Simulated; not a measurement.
# MgO (Fm-3m): Li_Mg, q = +1, part 2 of 2

Aim: the structure, spin and electronic states of Li_Mg in MgO (Fm-3m) with charge +1. The model is a cell of 54 host atoms with 1 Mg taken out and 1 Li put in.

Plane-wave PAW DFT, r2SCAN; relaxation and single points of a defect supercell at fixed charge in a uniform background.

So far: The structure; Geometry, r2SCAN.

## 3. Levels and charges at this geometry

Level of this step: plane-wave PAW DFT, r2SCAN; single point of a charged defect supercell on the structure relaxed with r2SCAN; PAW set soft_1.

Defect states can disperse in a cell of this size, so the energy is taken again at a 2×2×2 shifted mesh, on the relaxed structure. This run also reports how far each state near the gap is spread, and the spin density at the nuclei.

The sampling is now a 2×2×2 shifted mesh.

The input, qp1_M2.point/input.yaml:

```yaml
crystal:
  checkpoint: "../qp1_M2.relax.run"
  host: checkpoint
total_charge: 1
basis:
  ecutwfc: 500
  xc_grid: 2
hamiltonian:
  xc: r2scan
  pseudopotentials: { kind: paw, paw: { folder: soft_1 } }
kpoints:
  mp_grid: { grid: [2, 2, 2], shift: [0.5, 0.5, 0.5] }
magnetization:
  spin_polarized: true
  initial_magnetization: 2
  spin_locking: { lock_magnetization: hard }
scf:
  occupations: { method: fermi_dirac, width: 0.01 }
  max_iter: 100
output:
  forces: true
  eigenvalues: true
  charged_corrections:
    epsilon: 3.24
    static_epsilon: 10.37
    defect_position: [0.666667, 0.666667, 0.333333]
  eigenstates: { localisation: true }
  populations: true
  efg: {}
  band_densities: [{ bands: [v1, v1] }, { bands: [c1, c1] }]
  write_density: true
  write_potential: true
  volumetric_format: npy
checkpoint:
  read: "../qp1_M2.relax.run"
  write: "../qp1_M2.point.run"
  compress: false
  write_wavefunctions: false
  write_every: 100000
```

On the command line:

```
$ dft run input.yaml --threads 4 --pin off --max-ram 7536MiB --backend cpu --events-out ev --progress --plain --runs-dir out
```

Numbers of over 12 decimals in the logs are rounded to 6 here.

The program printed:

```text
[...]
crystal.checkpoint: the structure is that of <dir>, a `relax` run, at its step 4: its result, under r2scan at a charge of 1 e; 54 atoms read, 0 with a starting moment; crystal.structure_sha256 for this input is
[...]
Crystal: 54 atoms, lattice volume = 502.776 Å³
Basis set: ecut = 500 eV, 12675 PW (Γ), exchange–correlation on 144×144×144 points (8 copies of the dense FFT grid, shifted against one another)
Bands: 267, of which v1, the nominal top of the filled ones, is band 212 counted from 1 (211 counted from 0)
Symmetry: 1 space group operations
[...]
k-points: 4 of 8 (time reversal used)
[...]
Stability of the state it starts from, as read at its close in the collinear treatment: not read, because the mixer in use, unlike msr1, does not test its closes by its own steps (another_mixer); its run was given moments
Starting moments: Σ|m| = 2 μB on 54 of 54 sites; this step starts from the density that it was given
[...]
SCF iter   1: F=—  HF=-65736.894621 eV  |F-HF|=—  |Δ(HF+E_count)|=         —  Δρ=2.97e-3 (↑1.03e-3 ↓2.97e-3)  dr2=5.94e-2  dr2_τ=8.79e-4  dr2_m=1.06e-2  M=2.000 μB ∫|m|=2.275 μB  β_m=1.20  ethr=1.39e-5  ⟨swp⟩=5.5  Hψ=12639  notcnv=0
[...]
spin=Collinear: Kerker preconditioning applied to the charge; magnetization (m = ρ↑ − ρ↓) channel mixes plain (no charge-response kernel on spin).
SCF iter   2: F=—  HF=-65736.893738 eV  |F-HF|=—  |Δ(HF+E_count)|=   8.83e-4  Δρ=1.65e-3 (↑1.10e-3 ↓1.65e-3)  dr2=4.52e-2  dr2_τ=1.13e-4  dr2_m=7.29e-4  M=2.000 μB ∫|m|=2.264 μB  β_m=1.20  ethr=1.39e-5  ⟨swp⟩=2.8  Hψ=3371  notcnv=0  κ⁻¹=1.0e0(r=1)
[...]
SCF iter  15: F=-65736.894609 eV  HF=-65736.894609 eV  |F-HF|=1.28e-9  |Δ(HF+E_count)|=   7.42e-9  Δρ=1.03e-6 (↑6.70e-7 ↓1.03e-6)  dr2=6.20e-9  dr2_τ=1.03e-10  dr2_m=3.60e-10  M=2.000 μB ∫|m|=2.256 μB  ethr=3.42e-12  ⟨swp⟩=6.0  Hψ=9376  notcnv=0
SCF 1 converged in 15 iterations: F = -65736.894609 eV  dr2 = 6.20e-9
[...]
this state was not tested for a lower state beside it, because the mixer in use, unlike msr1, does not test its closes by its own steps (another_mixer; see scf.mixing.algorithm and scf.lower_state_search)
SCF converged after 15 iterations
Magnetization: 2.0000 μB (213.0000 up, 211.0000 down)
Absolute magnetization: 2.2560 μB (∫|ρ↑−ρ↓|, with the PAW one-centre terms)
[...]
Per-site moments (μB) at R_I (Å): [(-0.000237685, 0.850086), (0.070354, 0.866913), (-0.000713857, 0.867191), [... 51 left out ...]
Free energy (F): -65736.894609 eV
[...]
Internal energy: -65736.885203 eV  (E = F + TS)
E sigma→0 (E₀):  -65736.889906 eV
Entropy (-TS):   -0.009406 eV (-0.174 meV/atom)
Fermi energy:    7.272012 (↑ 10.456000, ↓ 7.267105) eV
[...]
--- Forces (eV/Å), atoms counted from 1 ---
  atom   1  Mg    -0.03770354    -0.03817674     0.06821916
  atom   2  O     -0.01210829    -0.01550401    -0.01054910
  [... 10 atoms left out ...]
  atom  13  Mg    -0.05195410     0.00081084     0.05478451
  [... 7 atoms left out ...]
  atom  21  Mg     0.04207550    -0.04553161    -0.00346593
  [... 6 atoms left out ...]
  atom  28  O     -0.00066796     0.00554863     0.05165616
  [... 3 atoms left out ...]
  atom  32  O     -0.00380229     0.05400551     0.00381353
  [... 1 atom left out ...]
  atom  34  O     -0.04630343     0.00137170    -0.00089615
  [... 2 atoms left out ...]
  atom  37  Mg     0.00138762    -0.04638855     0.04696472
  [... 6 atoms left out ...]
  atom  44  O      0.05071855    -0.00285844     0.00090952
  [... 1 atom left out ...]
  atom  46  O      0.00019758    -0.05243736    -0.00127940
  [... 3 atoms left out ...]
  atom  50  O     -0.00105979    -0.00105588    -0.04969495
  atom  51  Li     0.00717896    -0.00585462    -0.00242663
  [... 3 atoms left out ...]
  max |Σ_I F_I| component: 1.47e-2 eV/Å
--- PAW observables at the nuclei: V_zz in 10²¹ V/m², potentials from the cell's mean, atoms counted from 1 ---
  [... 24 lines on atoms farther from the defect left out ...]
  atom  13  Mg V_zz =    -0.098154   η = 0.5688   by run symmetry: allowed
            electrostatic potential = -1105.390075 V   contact ρ = 7811.441337 e/Å³   contact ρ_s (e/Å³): all electrons -0.069881, valence -0.067250
  [... 14 lines on atoms farther from the defect left out ...]
  atom  21  Mg V_zz =    -0.098588   η = 0.5278   by run symmetry: allowed
[...]
atom  28  O  V_zz =    +0.989416   η = 0.1447   by run symmetry: allowed
[...]
atom  32  O  V_zz =    +1.000017   η = 0.1558   by run symmetry: allowed
[...]
atom  34  O  V_zz =    +1.022245   η = 0.1392   by run symmetry: allowed
[...]
atom  37  Mg V_zz =    -0.098587   η = 0.5568   by run symmetry: allowed
[...]
atom  44  O  V_zz =    +0.940413   η = 0.1613   by run symmetry: allowed
[...]
atom  46  O  V_zz =    +0.940992   η = 0.1585   by run symmetry: allowed
[...]
atom  50  O  V_zz =    +0.960883   η = 0.1570   by run symmetry: allowed
[...]
atom  51  Li V_zz =    -0.002207   η = 0.2629   by run symmetry: allowed
[...]
--- Charged-cell corrections in eV (Makov–Payne, q = +1.000 e, ε = 3.240 of the electrons, 10.370 with the ions) ---
[...]
E_corr1          = +0.807157  (monopole, q²α_M/2εL)
  F Makov-Payne    = n/a  (the rows are of the electrons' constant alone; dft place-levels tells what screens the charge)
[...]
--- Band table (eV; the first three rows and the last of 8) ---
[...]
[... further k-points left out ...]
--- Löwdin populations: 54 sites ---
  site symbol       q [e]    m [muB]
     0     Mg      8.4323    -0.0042
     1      O      7.3753     0.0765
  [... 10 atoms left out ...]
    12     Mg      8.4257    -0.0041
  [... 7 atoms left out ...]
    20     Mg      8.4257    -0.0041
  [... 6 atoms left out ...]
    27      O      7.3296     0.1415
  [... 3 atoms left out ...]
    31      O      7.3294     0.1418
  [... 1 atom left out ...]
    33      O      7.3291     0.1423
  [... 2 atoms left out ...]
    36     Mg      8.4257    -0.0041
  [... 6 atoms left out ...]
    43      O      7.3310     0.1392
  [... 1 atom left out ...]
    45      O      7.3309     0.1395
  [... 3 atoms left out ...]
    49      O      7.3305     0.1400
    50     Li      2.3121    -0.0070
  [... 3 atoms left out ...]
  spilling = 0.008270 (of n_electrons = 424.000000)
--- Band densities, each state counted as filled ---
  window                                       electrons  max residual (eV)  cut levels
  bands: [v1, v1]                    1.000000 + 1.000000             1.8e-4           2
  bands: [c1, c1]                    1.000000 + 1.000000             1.8e-4           2
```

It took 2.8 min on 4 threads of Intel Xeon Platinum 8259CL at 2.50GHz (Skylake/Cascade Lake), shared host; peak memory 3.9 GiB; 11 min of CPU time.

Under r2SCAN at a 2×2×2 shifted mesh the largest force component on this structure is 0.07 eV/Å.

From eigenstates.tsv, first k-point; energies on the run's zero. The participation number counts the atoms that a state is spread over, of 54; bands count from 0.

```csv
spin,band,energy (eV),occupation,participation,largest share on,share
down,205,6.928,1.00,23.1,O32,0.06
down,206,7.034,1.00,25.6,O50,0.06
down,207,7.035,1.00,25.6,O48,0.06
down,208,7.051,1.00,27.5,O34,0.06
down,209,7.231,0.97,13.0,O32,0.16
down,210,7.232,0.97,13.0,O34,0.13
down,211,7.444,0.00,27.9,O32,0.06
down,212,7.444,0.00,27.8,O34,0.06
down,213,13.689,0.00,53.5,O6,0.02
down,214,15.593,0.00,53.1,O20,0.02
down,215,16.318,0.00,50.7,O48,0.03
up,207,6.840,1.00,21.0,O34,0.10
up,208,6.893,1.00,31.9,O48,0.04
up,209,6.985,1.00,27.4,O44,0.06
up,210,6.985,1.00,27.4,O46,0.07
up,211,7.263,1.00,30.2,O12,0.04
up,212,7.263,1.00,30.2,O46,0.04
up,213,13.642,0.00,53.6,O6,0.02
up,214,15.544,0.00,53.2,O30,0.02
up,215,16.270,0.00,50.8,O48,0.03
up,216,16.270,0.00,50.8,O10,0.03
up,217,16.317,0.00,49.2,O6,0.04
```

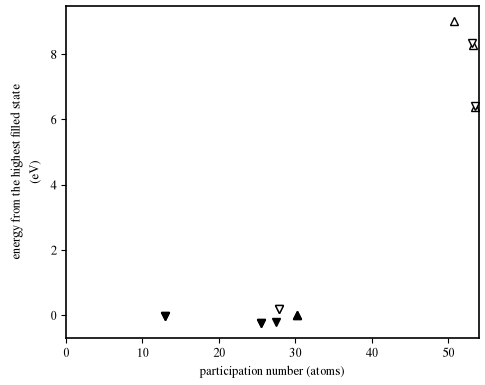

States next to the filling edge at the first k-point: energy against spread. Filled marks are occupied, open marks empty; triangles up and down are the spins.

Valence electrons by atom (Löwdin), nearest atoms first, with the excess over far atoms of the same element, which can also hold differences between inequivalent host sites (the log counts sites from 0):

```csv
atom,distance from the centre (Å),electrons,excess
Li51,0.01,2.312,-
O50,2.15,7.330,-0.050
O34,2.15,7.329,-0.051
O32,2.15,7.329,-0.051
O44,2.15,7.331,-0.049
O46,2.15,7.331,-0.049
O28,2.16,7.330,-0.051
Mg37,2.94,8.426,-0.006
```

The largest moments in the atoms' spheres: O34 0.13, O32 0.13, O28 0.13, O50 0.13, O46 0.12, O44 0.12 μB.

Contact couplings A = (2/3) μ0 ge μB gN μN ρs / (2S h), for each element's most abundant magnetic isotope:

```
atom  isotope  distance from the centre (Å)  contact spin density (e/Å³)  A (MHz)
 O34      17O                          2.15                        0.116     -5.2
 O32      17O                          2.15                        0.115     -5.2
 O28      17O                          2.16                        0.115     -5.2
 O50      17O                          2.15                        0.114     -5.1
 O46      17O                          2.15                        0.113     -5.1
 O44      17O                          2.15                        0.113     -5.1
Li51      7Li                          0.01                      -0.0223     -2.9
 O18      17O                          4.70                       0.0570     -2.6
 O12      17O                          4.70                       0.0567     -2.5
 O24      17O                          4.70                       0.0565     -2.5
```

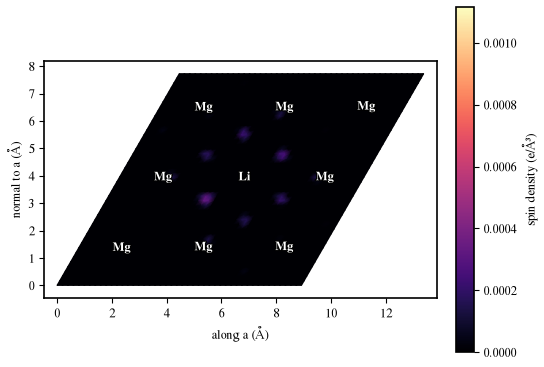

Spin density in the ac plane at fractional y = 0.667, through the centre, with atoms of Mg and Li within 0.45 Å of it.

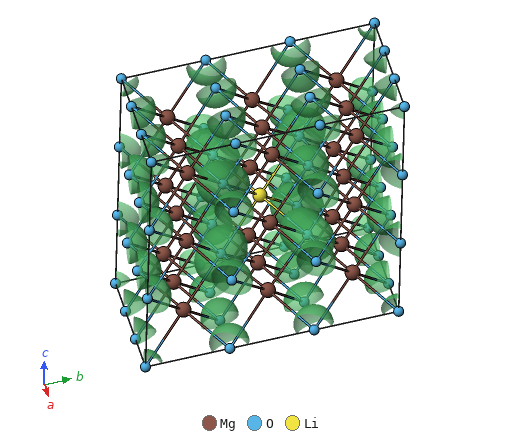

Surface of spin density = 0.015 e/Å³, which holds about 70 % of the integral of its size. Bonds to atoms that aren't drawn are left out.

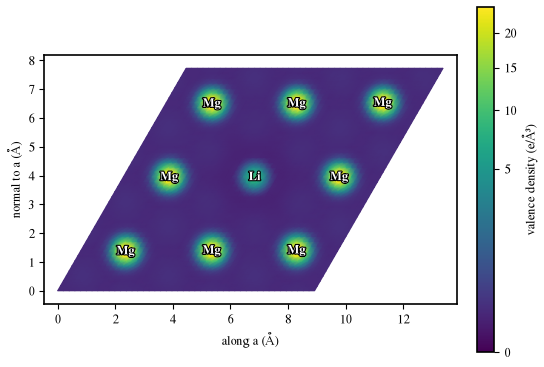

Valence density in the ac plane at fractional y = 0.667, through the centre, with atoms of Mg and Li within 0.45 Å of it. It is the smooth field of the valence electrons, not physical close to the nuclei. The colour scale is stretched toward low values.

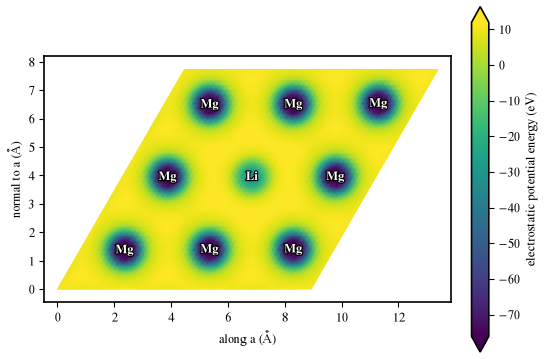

Electrostatic potential energy in the ac plane at fractional y = 0.667, through the centre, with atoms of Mg and Li within 0.45 Å of it. With pseudopotentials it is smooth inside the atoms' cores, unlike the true potential.

From the caveats of place-levels on the r2SCAN run of this state at a 2×2×2 shifted mesh, each cut to its opening words:

- charge +1 (2 μB): it parts from the run at its places by a charge that spreads by about 2.7 Å along one vector (1.3 Å or more is wide), by its potential at epsilon 3.24, taken [...]
- charge +1 (2 μB): its alignment with the host at atomic sites is doubtful: the cell is too small to show whether the defect's potential has decayed: take a larger one
- charge +1 (2 μB): flagged: stability check not made

## 4. Outcome

```
charge                                                                 : +1
total moment                                                           : 2.00 μB, locked in the input
energy gained in the first finished relaxation of this state as set up : 0.80 eV, from the randomly displaced start
largest displacement from the ideal sites                              : 0.05 Å
neighbours of Li51                                                     : O 2.15, O 2.15, O 2.15, O 2.15, O 2.16, O 2.16 Å
move of Li51 off its site                                              : 0.00 Å
states at the filling edge                                             : filled in part
largest moment in an atom's sphere                                     : 0.13 μB on O34; 5 others come within a tenth of that
```

What this shows: At charge +1 the cell relaxes by 0.80 eV from its start (a figure that depends in part on that start) in its first finished relaxation; after the last one (r2SCAN) atoms stand up to 0.05 Å from the ideal sites. place-levels (r2SCAN) holds charge +1 at 0 μB (lowest) and 2 μB (0.01 eV over the lowest), and puts (+1/0) at 0.00 eV (with band filling) above the valence top, with a gap of 5.68 eV. The energy fell by 0.795 eV from the randomly displaced start; against the sites as typed, O32 ends farthest off, by 0.05 Å, once the mean shift is taken out. Under r2SCAN at a 2×2×2 shifted mesh, some levels at the filling edge are filled in part, under a smearing of 0.01 eV. Under r2SCAN the spin or a carrier reads as spread out; as far as it is, those hyperfine couplings shrink as the cell grows and aren't those of a centre alone. What this leaves open: the images are only 8.9 Å apart; r2SCAN makes the gap too small and tends to spread out bound carriers.

[Logs are printed without paths, hosts, clocks, repeated set-up lines and the standing remarks that a program may print on its own settings, such as how far it seeks lower states.]

[Hosts, paths, dates, database ids (printed as entryN), source tags and the programs' standing remarks are cut or masked in the printed files.]

[A defect's name tells the site on which it was built; relaxed atoms can leave that site.]

[For some hosts the program warned that the k-mesh of the response run may be too coarse for force constants and the static dielectric constant; such warnings are not shown here.]
